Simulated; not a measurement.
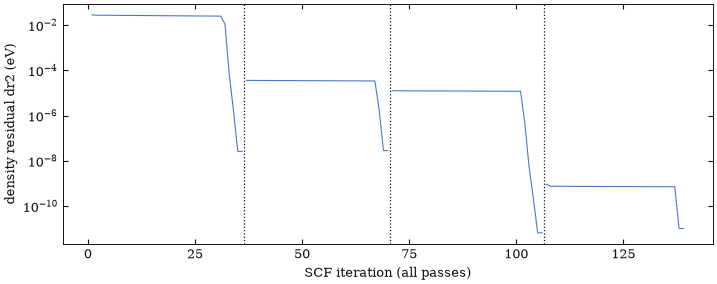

The plot shows the SCF iterations of a calculation: density residual dr2. Each stretch between dotted lines is the SCF of one geometry step of a relaxation. The starting density is a sum of atomic densities corrected by a trained network. Pass 4 re-solves the same geometry on a plane-wave basis chosen afresh for the new cell.

GaB3As4 (8 atoms in the cell), run with an electronic-structure code.

```
crystal:
  lattice:
    - [3.5366774699, 0.0, 0.0]
    - [0.0, 3.5366774699, 0.0]
    - [0.0, 0.0, 10.2593079746]
  atoms:
    - { symbol: Ga, position: [0.0, 0.0, 0.5] }
    - { symbol: B, position: [0.0, 0.0, 0.0] }
    - { symbol: B, position: [0.5, 0.5, 0.2302053889] }
    - { symbol: B, position: [0.5, 0.5, 0.7697946111] }
    - { symbol: As, position: [0.5, 0.0, 0.3435662907] }
    - { symbol: As, position: [0.0, 0.5, 0.6564337093] }
    - { symbol: As, position: [0.5, 0.0, 0.8850549101] }
    - { symbol: As, position: [0.0, 0.5, 0.1149450899] }
basis:
  ecutwfc: 420
kpoints:
  mp_grid: { grid: [10, 10, 4] }
hamiltonian:
  xc: pbe
scf:
  occupations: { method: gaussian, width: 0.02 }
  mixing: { algorithm: anderson, beta: 0.001, ndim: 1 }
  max_iter: 75
output:
  forces: true
  eigenvalues: true
  stress: true
relax:
  adjacent_minimum: "off"
  f_tol: 0.01
  max_steps: 80
  cell: { stress_tol: 0.05 }
```

Run as:
```bash
dft run input.yaml --threads 1 --pin off --max-ram 2560MiB --backend cpu --events-out ev --progress --plain --runs-dir out
```

Q: Was self-consistency reached?

A: The run converged; it took 139 iterations in all. There are 4 passes, of 36, 34, 36 and 33 iterations. In pass 1 (steps counted along the axis), the residual lingers near 0.026 from about step 1 to 32 before it falls again. After iteration 31 the program gave up density mixing and went on by direct minimisation of the free energy. The state reached needn't be the lowest one. The relaxation met its thresholds.

Q: Is anything amiss with this input?

A: The input holds an odd setting (mixing far too weak). The SCF closed; whether the result suffers can't be told from this run alone.

The run behind this (8 atoms in its input) took 2.8 min of wall time on one thread of AMD EPYC 9R45 (Zen 5), with a peak memory of 1.2 GiB. The host was shared, and the program was a development build.
